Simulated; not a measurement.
Run report: SiH4, single-point calculation

The run: single-point calculation of SiH4. Method and program: RKS r2SCAN0-D4/def2-TZVPP.

The geometry comes from this level: PBE0-D4/def2-TZVP.

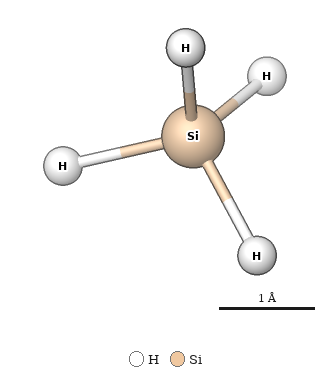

*The structure as given in the input (ball-and-stick view, seen at a tilt).*

Bond lengths as drawn: H–Si 1.48 Å.

Input file
```yaml
crystal:
  periodic: [false, false, false]
  atoms:
    - {symbol: H, position_ang: [0.024467, 0.808373, -0.404549]}
    - {symbol: Si, position_ang: [0.127481, 1.422353, -1.752477]}
    - {symbol: H, position_ang: [-1.059837, 1.045108, -2.560181]}
    - {symbol: H, position_ang: [0.186842, 2.900009, -1.620304]}
    - {symbol: H, position_ang: [1.358462, 0.935878, -2.425122]}
basis:
  gaussian: {orbitals: def2-TZVPP}
hamiltonian: {xc: {name: r2SCAN0}, dispersion: d4}
```

Command:
```bash
dft run in.yaml --threads 4 --pin off --events-out ev --progress --plain --max-ram 9574MiB
```

Log
```
Functional definition: r2SCAN0
  name "r2SCAN0"
  cite "Bursch, Neugebauer, Ehlert & Grimme, J. Chem. Phys. 156, 134105 (2022) doi:10.1063/5.0086040"
  cite "Furness, Kaplan, Ning, Perdew & Sun, J. Phys. Chem. Lett. 11, 8208 (2020) doi:10.1021/acs.jpclett.0c02405"
  cite "Furness, Kaplan, Ning, Perdew & Sun, J. Phys. Chem. Lett. 11, 9248 (2020) doi:10.1021/acs.jpclett.0c03077"
  parent r2scan
  parameter a = 0.25
  parameter k0 = 0.174
  parameter k1 = 0.065
  parameter a1 = 4.9479
  exchange = (1 - a)*r2scan_x(k0 = k0, k1 = k1, a1 = a1) + a*exact_x
  correlation = r2scan_c
527 factors; their error is unknown
mean field evaluation 1: about -7941.4602 eV, gradient 8.0e0 eV
mean field evaluation 2: about -7941.6370 eV, gradient 3.6e0 eV
mean field evaluation 4: about -7941.6720 eV, gradient 7.2e-2 eV
mean field evaluation 8: about -7941.6871 eV, gradient 7.7e-4 eV
mean field -7941.68706623 eV, -291.8516166150 hartree, gradient 4.0e-6 eV, S^2 0.000000; 0 other end points of the search recorded, 0 dependent functions left out
reference -7941.68707469 eV, -291.8516169258 hartree; 9, 9 occupied and 89, 89 virtual orbitals, 527 factors
Total energy: -7941.69813834 eV, -291.8520235076 hartree
```

Summary

| quantity | value |
| --- | --- |
| outcome | converged |
| total energy | −7941.6981 eV |
| mean-field energy | −7941.6871 eV |
| dispersion energy | −0.0111 eV |
| SCF solution under orbital rotations | stable |
| hardware | 4 threads of Intel Xeon @ 2.50GHz, 180 GiB of memory available, shared host |
| wall time | 1.7 s (CPU time 3.4 s) |
| peak memory | 0.56 GiB |
